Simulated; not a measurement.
C$_{2}$H$_{5}$Si (charge −1): single-point calculation

C$_{2}$H$_{5}$Si, charge −1, computed with RHF-CCSD(T), frozen core/def2-TZVPPD.

The geometry is a minimum found at another level. The geometry comes from this level: PBE0-D4/def2-TZVPD.

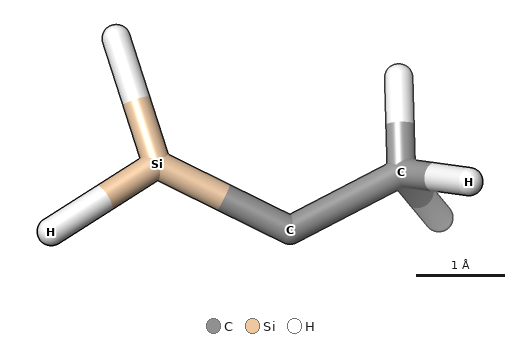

*The input geometry (stick view, seen at a tilt).*

Bond lengths as drawn: C–C 1.50 Å, C–H 1.10 to 1.11 Å, C–Si 1.70 Å and H–Si 1.50 to 1.53 Å.

## Summary

- outcome: converged
- total energy: −10014.5168 eV
- mean-field energy: −9999.6054 eV
- CCSD correlation: −14.1741 eV
- (T) correction: −0.7373 eV
- T1 diagnostic: 0.022
- SCF solution under orbital rotations: stable within restricted orbitals
- hardware: 2 threads of AMD EPYC, 31 GiB of memory available, shared host
- wall time: 19 s (CPU time 36 s)
- peak memory: 2.7 GiB

## The input
```yaml
crystal:
  periodic: [false, false, false]
  atoms:
    - {symbol: C, position_ang: [-0.597328, 0.914151, -0.698468]}
    - {symbol: C, position_ang: [-0.388953, -0.537374, -0.401132]}
    - {symbol: Si, position_ang: [0.658677, -1.177990, 0.779092]}
    - {symbol: H, position_ang: [-1.661256, 1.181275, -0.590544]}
    - {symbol: H, position_ang: [-0.370337, 1.127028, -1.755841]}
    - {symbol: H, position_ang: [-0.027990, 1.659858, -0.102712]}
    - {symbol: H, position_ang: [1.603516, -0.512899, 1.785061]}
    - {symbol: H, position_ang: [0.783691, -2.654050, 0.984534]}
basis:
  gaussian: {orbitals: "def2-TZVPPD.json"}
total_charge: -1
correlation: {method: ccsd_t}
```

Run as:
```bash
dft run in.yaml --threads 2 --pin off --events-out ev --progress --plain --max-ram 4352MiB
```

## Output
```
Functional definition: HF
  name "HF"
  cite "Fock, Z. Phys. 61, 126 (1930) doi:10.1007/BF01340294"
  parent pbe
  exchange = exact_x
  correlation = 0
1174 factors; integrals over basis functions are off by at most 1.1e-3 eV
mean field evaluation 1: about -9997.7475 eV, gradient 2.1e1 eV
mean field evaluation 2: about -9997.7483 eV, gradient 2.1e1 eV
mean field evaluation 4: about -9999.4716 eV, gradient 5.3e0 eV
mean field evaluation 8: about -9999.6035 eV, gradient 3.2e-1 eV
mean field evaluation 16: about -9999.4709 eV, gradient 5.3e0 eV
mean field evaluation 32: about -9993.0400 eV, gradient 5.5e-1 eV
mean field -9999.60535768 eV, -367.4787189189 hartree, gradient 4.0e-6 eV, S^2 0.000000; 1 other end points of the search recorded, 0 dependent functions left out; unrestricted orbitals would lower it
7 core orbitals not correlated: weight in the atoms' cores, before any rotation towards them, 1.000 or more for the frozen orbitals, at most 0.000 for the correlated occupied ones
reference -9999.60535768 eV, -367.4787189189 hartree; 9, 9 occupied and 191, 191 virtual orbitals, 1174 factors
second order -13.25580887 eV of doubles, -0.00000000 eV of singles
cycle   1  -13.62198686 eV  change   -3.7e-1 eV  update   1.1e-1
cycle   2  -14.06219854 eV  change   -4.4e-1 eV  update   3.7e-2
cycle   3  -14.18108631 eV  change   -1.2e-1 eV  update   2.3e-2
cycle   4  -14.17711116 eV  change    4.0e-3 eV  update   8.8e-3
cycle   5  -14.17335468 eV  change    3.8e-3 eV  update   5.5e-3
cycle   6  -14.17384419 eV  change   -4.9e-4 eV  update   2.3e-3
cycle   7  -14.17394414 eV  change   -1.0e-4 eV  update   9.7e-4
cycle   8  -14.17405023 eV  change   -1.1e-4 eV  update   3.9e-4
cycle   9  -14.17416366 eV  change   -1.1e-4 eV  update   1.6e-4
cycle  10  -14.17413083 eV  change    3.3e-5 eV  update   7.7e-5
cycle  11  -14.17410092 eV  change    3.0e-5 eV  update   3.6e-5
cycle  12  -14.17412243 eV  change   -2.2e-5 eV  update   1.6e-5
cycle  13  -14.17412738 eV  change   -4.9e-6 eV  update   5.8e-6
```

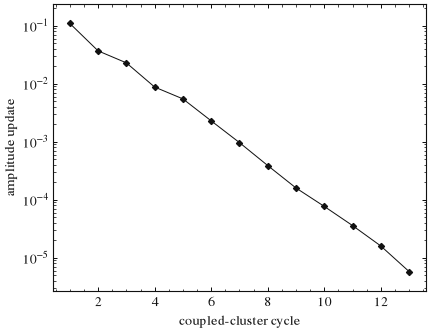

*Convergence of the coupled-cluster equations: amplitude update against the coupled-cluster cycle.*

The residual falls at every step.

```
perturbative correction -0.73733282 eV, -0.0270964814 hartree
Total energy: -10014.51681788 eV, -368.0267049739 hartree
```
